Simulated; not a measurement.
# TiO₂: Seebeck coefficient of electrons by PBEsol and r²SCAN

Anatase (TiO₂), tetragonal, space group I4₁/amd (No. 141), with a = 3.770 Å and c = 9.555 Å. The same cell, computed in the unnamed code with PBEsol and r²SCAN; rigid bands, constant relaxation time.

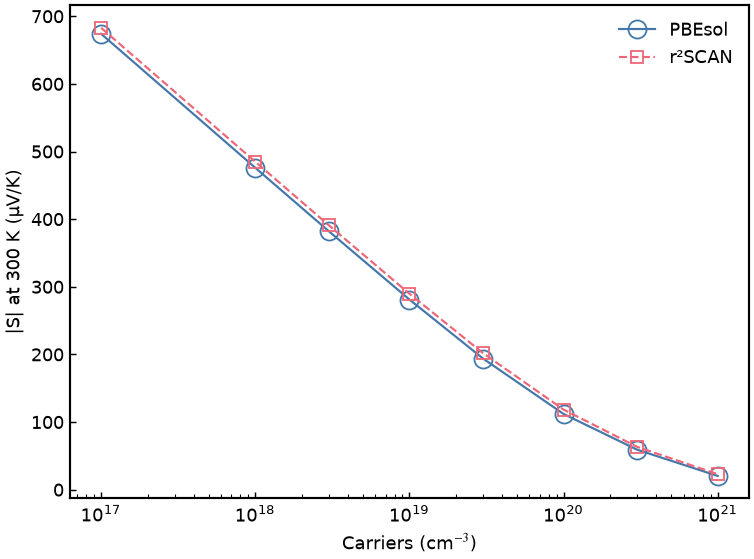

| functional | gap (eV) | |S| at 10²⁰ cm⁻³ (µV/K) |
| --- | --- | --- |
| PBEsol | 2.11 | 112 |
| r²SCAN | 2.54 | 118 |

The gap ranges from 2.11 to 2.54 eV, but |S| of electrons at 10²⁰ cm⁻³ differs by only 6 µV/K: with one kind of carrier S depends on the shape of its own band edge, not on the gap.

Measured cost of this study's runs, whether or not they are used above (unnamed code, TiO2, 6 atoms, cutoff 600 eV), all on 4 threads of Arm Neoverse V2, shared host:

| run | level | k-mesh | dense mesh | runs | wall time |
| --- | --- | --- | --- | --- | --- |
| SCF | PBEsol | 6×6×6 | – | 1 | 1.2 s |
| cell relaxation | PBEsol | 8×8×8 | – | 2 | 5.3 to 15 s each |
| SCF, dense-mesh levels and bands, from a saved state | PBEsol | 8×8×8 | 12×12×12 | 1 | 6.8 s |
| SCF and states at listed k-points, from a saved state | PBEsol | 8×8×8 | – | 3 | 2.3 to 6.1 s each |
| SCF | r2SCAN | 8×8×8 | – | 1 | 5.5 s |
| SCF, dense-mesh levels and bands, from a saved state | r2SCAN | 8×8×8 | 12×12×12 | 1 | 10 s |
| SCF and states at listed k-points, from a saved state | r2SCAN | 8×8×8 | – | 3 | 3.8 to 9 s each |

Each time is that of one step. Some steps read the files of earlier runs, which need not all be listed here.
